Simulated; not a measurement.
# V_O (site 1) (0) in a 80-atom cell of CaAl2SiO6 (C2), part 2 of 2

Wanted: the geometry of V_O (site 1) at charge 0 in CaAl2SiO6 (C2), and the states that it brings. We take a cell of 80 host atoms with 1 O taken out.

Plane-wave PAW DFT, PBEsol; relaxation and single points of a defect supercell.

So far: The starting structure; Relaxation, PBEsol.

## (3) Single point on the relaxed structure

Level of this step: plane-wave PAW DFT, PBEsol; single point of a neutral defect supercell on the structure relaxed with PBEsol; PAW set soft_1.

Defect states can disperse in a cell of this size, so the energy is taken again at a 2×2×2 shifted mesh, on the relaxed structure. This run also reports how far each state near the gap is spread.

The sampling is now a 2×2×2 shifted mesh.

The input, q0.point/input.yaml:

```yaml
crystal:
  checkpoint: "../q0.relax.run"
  host: checkpoint
basis:
  ecutwfc: 420
  xc_grid: 2
hamiltonian:
  xc: pbesol
  pseudopotentials: { kind: paw, paw: { folder: soft_1 }, xc_functional: pbe }
kpoints:
  mp_grid: { grid: [2, 2, 2], shift: [0.5, 0.5, 0.5] }
scf:
  occupations: { method: fermi_dirac, width: 0.01 }
  max_iter: 80
output:
  forces: true
  eigenvalues: true
  charged_corrections:
    epsilon: [[3.17, 0.0, 0.05], [0.0, 3.19, 0.0], [0.05, 0.0, 3.27]]
    static_epsilon: [9.52, 8.94, 9.96]
    defect_position: [0.342257, 0.521111, 0.574225]
  eigenstates: { localisation: true }
  populations: true
  band_densities: [{ bands: [v1, v1] }, { bands: [c1, c1] }]
  write_density: true
  write_potential: true
  volumetric_format: npy
  elf: true
checkpoint:
  read: "../q0.relax.run"
  write: "../q0.point.run"
  compress: false
  write_wavefunctions: false
  write_every: 100000
```

Launch:

```sh
$ dft run input.yaml --threads 4 --pin off --max-ram 7536MiB --backend cpu --events-out ev --progress --plain --runs-dir out
```

Numbers of over 12 decimals in the logs are rounded to 6 here.

The program printed:

```text
[...]
crystal.checkpoint: the structure is that of <dir>, a `relax` run, at its step 7: its result, under pbesol at a charge of 0 e; 79 atoms read, 0 with a starting moment; crystal.structure_sha256 for this input is
[...]
Crystal: 79 atoms, lattice volume = 842.379 Å³
Basis set: ecut = 420 eV, 16435 PW (Γ), exchange–correlation on 144×144×180 points (8 copies of the dense FFT grid, shifted against one another)
Bands: 300, of which v1, the nominal top of the filled ones, is band 221 counted from 1 (220 counted from 0)
Symmetry: 1 space group operations
[...]
k-points: 4 of 8 (time reversal used)
[...]
iter 1 solved again at ethr=4.13e-7 eV; its pass at ethr=3.10e-3 eV (dr2=1.83e-3 eV) is discarded
[...]
SCF iter   6: F=-54194.370664 eV  HF=-54194.370664 eV  |F-HF|=1.24e-10  |Δ(HF+E_count)|=   3.22e-8  Δρ=9.94e-7  dr2=7.50e-9  ethr=2.26e-11  ⟨swp⟩=15.0  Hψ=8289  notcnv=0
SCF 1 converged in 6 iterations: F = -54194.370664 eV  dr2 = 7.50e-9
[...]
SCF converged after 6 iterations
Free energy (F): -54194.370664 eV
[...]
Internal energy: -54194.370664 eV  (E = F + TS)
E sigma→0 (E₀):  -54194.370664 eV
Fermi energy:    10.023871 eV
[...]
--- Forces (eV/Å), atoms counted from 1 ---
  atom   1  Ca     0.01252454     0.01019637    -0.00497385
  atom   2  Ca    -0.00675869    -0.00591520    -0.00211821
  [... 7 atoms left out ...]
  atom  10  Al    -0.02235059     0.00494190    -0.01810374
  [... 9 atoms left out ...]
  atom  20  Al     0.01053445    -0.01464243    -0.00426001
  [... 1 atom left out ...]
  atom  22  Al     0.02773359    -0.00425551     0.03081350
  [... 23 atoms left out ...]
  atom  46  O     -0.01849550     0.00299775    -0.00013021
  [... 4 atoms left out ...]
  atom  51  O     -0.00584112     0.01668843     0.01106532
  [... 5 atoms left out ...]
  atom  57  O     -0.01947688     0.01418283     0.00024472
  [... 3 atoms left out ...]
  atom  61  O     -0.00608521    -0.00738676    -0.01680320
  [... 11 atoms left out ...]
  atom  73  O     -0.00386962    -0.00835389     0.00021790
  [... 3 atoms left out ...]
  atom  77  O     -0.00296169     0.00726213    -0.00327178
  [... 2 atoms left out ...]
  max |Σ_I F_I| component: 1.39e-5 eV/Å
--- Band table (eV) ---
[...]
[... further k-points left out ...]
--- Löwdin populations: 79 sites ---
  site symbol       q [e]
     0     Ca      8.2082
     1     Ca      8.1937
  [... 7 atoms left out ...]
     9     Al      2.2941
  [... 9 atoms left out ...]
    19     Al      1.9191
  [... 1 atom left out ...]
    21     Al      2.0459
  [... 23 atoms left out ...]
    45      O      6.8605
  [... 4 atoms left out ...]
    50      O      6.9077
  [... 5 atoms left out ...]
    56      O      6.7807
  [... 3 atoms left out ...]
    60      O      6.8186
  [... 11 atoms left out ...]
    72      O      6.8206
  [... 3 atoms left out ...]
    76      O      6.8558
  [... 2 atoms left out ...]
  spilling = 0.011835 (of n_electrons = 442.000000)
--- Band densities, each state counted as filled ---
  window                                       electrons  max residual (eV)  cut levels
  bands: [v1, v1]                               2.000000             3.6e-9           0
  bands: [c1, c1]                               2.000000             2.1e-4           0
```

The job ended after 2.6 min (4 threads of Arm Neoverse N1, shared host; peak memory 4.5 GiB; 9.9 min of CPU time).

Under PBEsol at a 2×2×2 shifted mesh the largest force component on this structure is 0.03 eV/Å.

States next to the filling edge at the first k-point, on the run's own zero (eigenstates.tsv). The participation number counts the atoms that a state is spread over, of 79; bands count from 0.

```
spin  band  energy (eV)  occupation  participation  largest share on  share
both   215        6.175        2.00            4.5               O37   0.45
both   216        6.304        2.00            4.1               O39   0.39
both   217        6.514        2.00            3.9               O36   0.36
both   218        6.532        2.00            3.8               O50   0.37
both   219        6.669        2.00            3.2               O37   0.50
both   220        8.362        2.00            7.1              Al10   0.31
both   221       11.647        0.00           70.0              Al10   0.03
both   222       12.281        0.00           12.7               Ca1   0.18
both   223       12.416        0.00           17.7              Al20   0.14
both   224       12.890        0.00           27.2               Ca4   0.12
both   225       12.956        0.00           35.9               Ca4   0.07
```

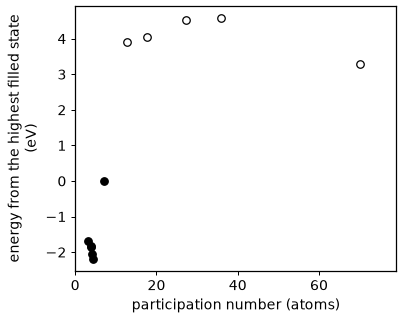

States next to the filling edge at the first k-point: energy against spread. Filled marks are occupied, open marks empty.

Under PBEsol at the first k-point of a 2×2×2 shifted mesh, the highest filled state is spread over 7 of 79 atoms, and the lowest empty one, 3.28 eV above it, is spread over 70 of 79 atoms.

Valence electrons by atom (Löwdin), nearest atoms first, with the excess over far atoms of the same element, which can also hold differences between inequivalent host sites (the log counts sites from 0):

```
atom  distance from the centre (Å)  electrons  excess
Al10                          1.57      2.294   0.487
Al22                          1.87      2.046   0.239
Al20                          2.07      1.919   0.112
 Ca1                          2.38      8.208   0.021
 O57                          2.46      6.781  -0.071
 O46                          2.57      6.860   0.009
 O73                          2.67      6.821  -0.031
 O51                          2.70      6.908   0.056
```

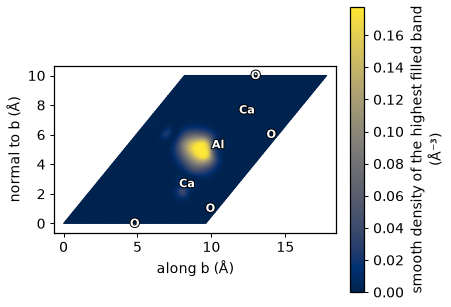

Smooth density of the highest filled band in the bc plane at fractional x = 0.342, through the centre, with atoms of Ca and Al and O within 0.45 Å of it.

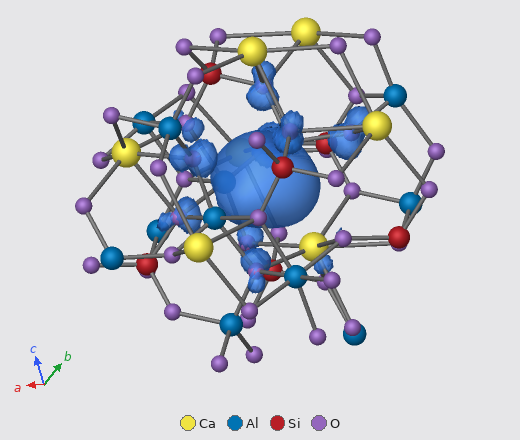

Surface of smooth density of the highest filled band = 0.026 Å⁻³, which holds about 70 % of the integral of its size. Atoms within 5.5 Å of the centre are drawn.

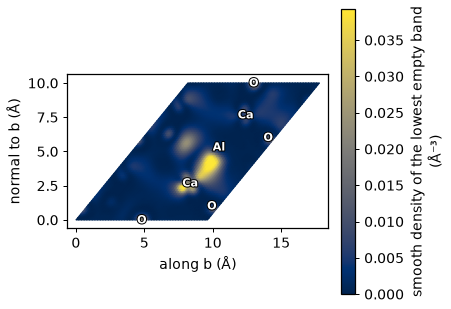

Smooth density of the lowest empty band in the bc plane at fractional x = 0.342, through the centre, with atoms of Ca and Al and O within 0.45 Å of it.

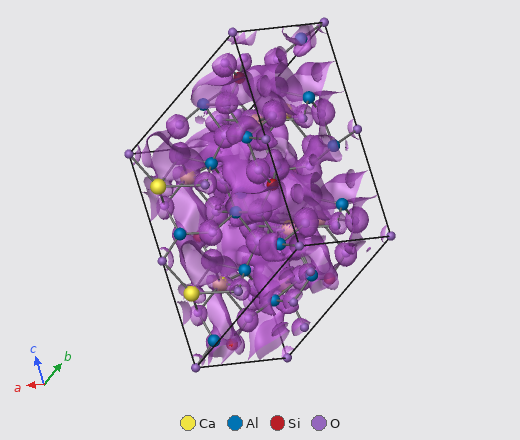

Surface of smooth density of the lowest empty band = 0.0025 Å⁻³, which holds about 70 % of the integral of its size. Bonds to atoms that aren't drawn are left out.

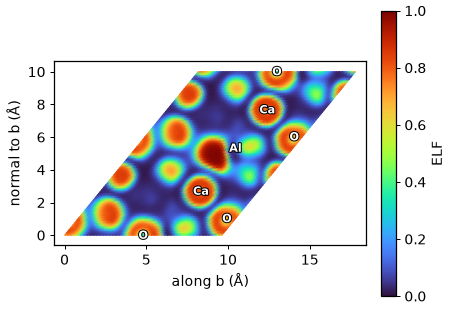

ELF in the bc plane at fractional x = 0.342, through the centre, with atoms of Ca and Al and O within 0.45 Å of it. It is the smooth field of the valence electrons, not physical close to the nuclei.

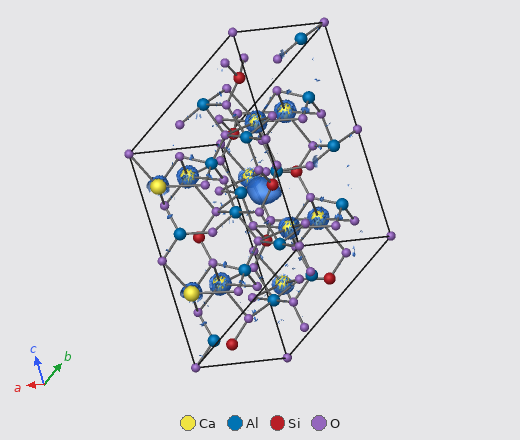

Surface of ELF = 0.85. Bonds to atoms that aren't drawn are left out.

## (4) A variation

The first relaxation is repeated from undisplaced atoms, with a change in its input.

The input, q0.try0/input.yaml:

```yaml
crystal:
  lattice:
    - [-1.45684104, 8.62266297, 5.07281174]
    - [8.16835368, 0.0, 5.08653488]
    - [9.62519472, 8.62266297, 0.01372314]
  atoms:
    - { symbol: Ca, position: [0.34408007, 0.65591993, 0.34408007] }
    - { symbol: Ca, position: [0.34408007, 0.65591993, 0.84408007] }
    - { symbol: Ca, position: [0.84408007, 0.15591993, 0.34408007] }
[... 7 atom lines left out ...]
    - { symbol: Al, position: [0.78875168, 0.17362881, 0.11146309] }
[... 9 atom lines left out ...]
    - { symbol: Al, position: [0.20509845, 0.29490155, 0.20509845] }
[... 1 atom line left out ...]
    - { symbol: Al, position: [0.70509845, 0.79490155, 0.20509845] }
[... 18 atom lines left out ...]
    - { symbol: O, position: [0.17532532, 0.54854962, 0.80954356] }
[... 4 atom lines left out ...]
    - { symbol: O, position: [0.574225, 0.56240681, 0.34225747] }
[... 4 atom lines left out ...]
    - { symbol: O, position: [0.51263159, 0.41233913, 0.71563024] }
[... 5 atom lines left out ...]
    - { symbol: O, position: [0.40626962, 0.211244, 0.67608095] }
[... 3 atom lines left out ...]
    - { symbol: O, position: [0.03524197, 0.40859294, 0.73051285] }
[... 7 atom lines left out ...]
    - { symbol: O, position: [0.17608095, 0.20640544, 0.90626962] }
[... 3 atom lines left out ...]
    - { symbol: O, position: [0.23051285, 0.32565224, 0.53524197] }
[... 3 atom lines left out ...]
    - { symbol: O, position: [0.45349775, 0.78216538, 0.57278592] }
[... 1 atom line left out ...]
    - { symbol: O, position: [0.95349775, 0.28216538, 0.57278592] }
  supercell: [1, 1, 1]
  defects: [{ vacancy: 33 }]
basis:
  ecutwfc: 420
  xc_grid: 2
hamiltonian:
  xc: pbesol
  pseudopotentials: { kind: paw, paw: { folder: soft_1 }, xc_functional: pbe }
kpoints:
  mp_grid: { grid: [1, 1, 1], shift: [0.25, 0.25, 0.25] }
scf:
  occupations: { method: fermi_dirac, width: 0.01 }
  max_iter: 80
output:
  forces: true
  charged_corrections:
    epsilon: [[3.17, 0.0, 0.05], [0.0, 3.19, 0.0], [0.05, 0.0, 3.27]]
    static_epsilon: [9.52, 8.94, 9.96]
    defect_position: [0.342257, 0.521111, 0.574225]
relax:
  f_tol: 0.02
  max_steps: 40
  escape_saddle: false
```

The program printed:

```text
[...]
Crystal: 79 atoms, lattice volume = 842.379 Å³
Basis set: ecut = 420 eV, 16435 PW (Γ), exchange–correlation on 144×144×180 points (8 copies of the dense FFT grid, shifted against one another)
Bands: 300, of which v1, the nominal top of the filled ones, is band 221 counted from 1 (220 counted from 0)
Symmetry: 1 space group operations
[...]
k-points: 1
[...]
SCF iter   1: F=—  HF=-54229.197746 eV  |F-HF|=—  |Δ(HF+E_count)|=         —  Δρ=9.05e-2  dr2=1.04e2  ethr=3.10e-3  ⟨swp⟩=7.0  Hψ=1428  notcnv=0  defer=55
[...]
SCF iter   9: F=-54194.135819 eV  HF=-54194.135822 eV  |F-HF|=3.43e-6  |Δ(HF+E_count)|=   1.14e-6  Δρ=3.36e-5  dr2=7.41e-6  ethr=2.26e-9  ⟨swp⟩=4.0  Hψ=889  notcnv=0
SCF 1 converged in 9 iterations: F = -54194.135819 eV  dr2 = 7.41e-6
[...]
relax step   1: F+E_penalty+E_count = -54194.13581861 eV  Δ(F+E_penalty+E_count) = +0.000e0 eV  max|allowed force component| = 1.763e0 eV/Å  Δτ_max = 0.0000 Å  (9 SCF iters, dr2 threshold 1.00e-5 eV, accepted)
[...]
relax step   2: F+E_penalty+E_count = -54194.29202771 eV  Δ(F+E_penalty+E_count) = -1.562e-1 eV  max|allowed force component| = 6.135e-1 eV/Å  Δτ_max = 0.1615 Å  (5 SCF iters, dr2 threshold 1.00e-4 eV, accepted)
[...]
relax step   5: F+E_penalty+E_count = -54194.37124550 eV  Δ(F+E_penalty+E_count) = -4.374e-3 eV  max|allowed force component| = 1.378e-1 eV/Å  Δτ_max = 0.0263 Å  (7 SCF iters, dr2 threshold 6.78e-7 eV, accepted)
[...]
relax step   8: F+E_penalty+E_count = -54194.37371719 eV  Δ(F+E_penalty+E_count) = -1.205e-4 eV  max|allowed force component| = 1.119e-2 eV/Å  Δτ_max = 0.0043 Å  (5 SCF iters, accepted)
NSCF: frozen V_eff on 1 k-points
[...]
SCF converged after 5 iterations
Free energy (F): -54194.373717 eV
[...]
Internal energy: -54194.373717 eV  (E = F + TS)
E sigma→0 (E₀):  -54194.373717 eV
Fermi energy:    9.994351 eV
[...]
--- Forces (eV/Å), atoms counted from 1 ---
  atom   1  Ca    -0.00456806    -0.00470944    -0.00170616
  atom   2  Ca     0.00195855     0.00198693    -0.00054494
  [... 7 atoms left out ...]
  atom  10  Al     0.01118978     0.00127923     0.00165572
  [... 9 atoms left out ...]
  atom  20  Al    -0.00686617     0.00556615    -0.00077182
  [... 1 atom left out ...]
  atom  22  Al    -0.00047721    -0.00178349    -0.00484661
  [... 23 atoms left out ...]
  atom  46  O      0.00456288     0.00223052    -0.00265317
  [... 4 atoms left out ...]
  atom  51  O     -0.00118309    -0.00421762    -0.00000064
  [... 5 atoms left out ...]
  atom  57  O      0.00665762    -0.00280012     0.00241753
  [... 3 atoms left out ...]
  atom  61  O     -0.00046425     0.00207027     0.00455880
  [... 11 atoms left out ...]
  atom  73  O      0.00280436     0.00214176     0.00234907
  [... 3 atoms left out ...]
  atom  77  O     -0.00159855    -0.00227939    -0.00228064
[...]
max |Σ_I F_I| component: 1.14e-4 eV/Å
--- Band table (eV) ---
[...]
--- Relaxed structure (8 steps of the walk, 8 accepted, 0 SCFs on fresh bases) ---
  F+E_penalty+E_count = -54194.37371719 eV   max|allowed force component| = 1.119e-2 eV/Å
  atoms:
    - { symbol: Ca, position: [0.343320, 0.659024, 0.342515] }
    - { symbol: Ca, position: [0.343730, 0.657505, 0.839874] }
[...]
- { symbol: Al, position: [0.292033, 0.657782, 0.606543] }
[...]
- { symbol: Al, position: [0.554239, 0.453519, 0.542611] }
    [... 1 atom left out ...]
    - { symbol: Al, position: [0.202540, 0.298947, 0.705741] }
[...]
- { symbol: O, position: [0.570035, 0.560421, 0.347872] }
[...]
- { symbol: O, position: [0.512144, 0.412895, 0.714256] }
[...]
- { symbol: O, position: [0.408198, 0.219504, 0.671826] }
    [... 3 atoms left out ...]
    - { symbol: O, position: [0.028493, 0.405170, 0.735057] }
    [... 11 atoms left out ...]
    - { symbol: O, position: [0.233179, 0.333045, 0.533003] }
    [... 3 atoms left out ...]
    - { symbol: O, position: [0.452158, 0.777994, 0.572867] }
    [... 2 atoms left out ...]
```

The job ended after 2.7 min (4 threads; peak memory 1.7 GiB).

The change under test: symmetric start. Keys that steer the run, such as step limits, occupations and the start, can differ too, as the input shows.

The steps of the relaxation:

```
step  energy less that of the first step (eV)  largest force component (eV/Å)
   1                                   0.0000                          1.7632
   2                                  -0.1562                          0.6135
   3                                  -0.1752                          0.6746
   4                                  -0.2311                          0.1041
   5                                  -0.2354                          0.1378
   6                                  -0.2375                          0.0297
   7                                  -0.2378                          0.0223
   8                                  -0.2379                          0.0112
```

The atoms that moved most (Å):

```
atom      dx      dy      dz  length
Al10  -0.182  -0.014  -0.064   0.193
Al20  -0.049   0.070   0.039   0.094
 O73   0.035   0.004   0.051   0.062
 O61   0.026  -0.019  -0.052   0.061
 O57   0.024  -0.020   0.052   0.060
 O39  -0.035   0.037   0.026   0.057
 O46   0.044   0.012  -0.031   0.055
 Ca5  -0.027   0.014  -0.043   0.053
```

With the change (symmetric start) the relaxation ends 0.000 eV below the first, level with it.

## (5) What came out

```json
{"charge": "0", "total moment": "none, the run has no spin polarisation", "energy gained in the first finished relaxation of this state as set up": "2.41 eV, from the randomly displaced start", "largest displacement from the ideal sites": "0.19 Å", "atoms nearest to the centre": "Al 1.57, Al 1.87, Al 2.07, Ca 2.38, O 2.46, O 2.57 Å", "highest filled state at the first k-point": "spread over 7 of 79 atoms", "lowest empty state at the first k-point": "3.28 eV above it, spread over 70 of 79 atoms"}
```

What this shows: At charge 0 the cell relaxes by 2.41 eV from its start (a figure that depends in part on that start) in its first finished relaxation; after the last one (PBEsol) atoms stand up to 0.19 Å from the ideal sites; at the first k-point the highest filled state is spread over 7 of 79 atoms and the lowest empty one lies 3.28 eV above it. The energy fell by 2.408 eV from the randomly displaced start; against the sites as typed, Al10 ends farthest off, by 0.19 Å, once the mean shift is taken out. With the change (symmetric start) the relaxation ends 0.000 eV below the first, level with it. Keep in mind: PBEsol makes the gap too small and tends to spread out bound carriers.

[Logs are printed without paths, hosts, clocks, repeated set-up lines and the standing remarks that a program may print on its own settings, such as how far it seeks lower states.]

[Hosts, paths, dates, database ids (printed as entryN), source tags and the programs' standing remarks are cut or masked in the printed files.]

[A defect's name tells the site on which it was built; relaxed atoms can leave that site.]

[For some hosts the program warned that the k-mesh of the response run may be too coarse for force constants and the static dielectric constant; such warnings are not shown here.]
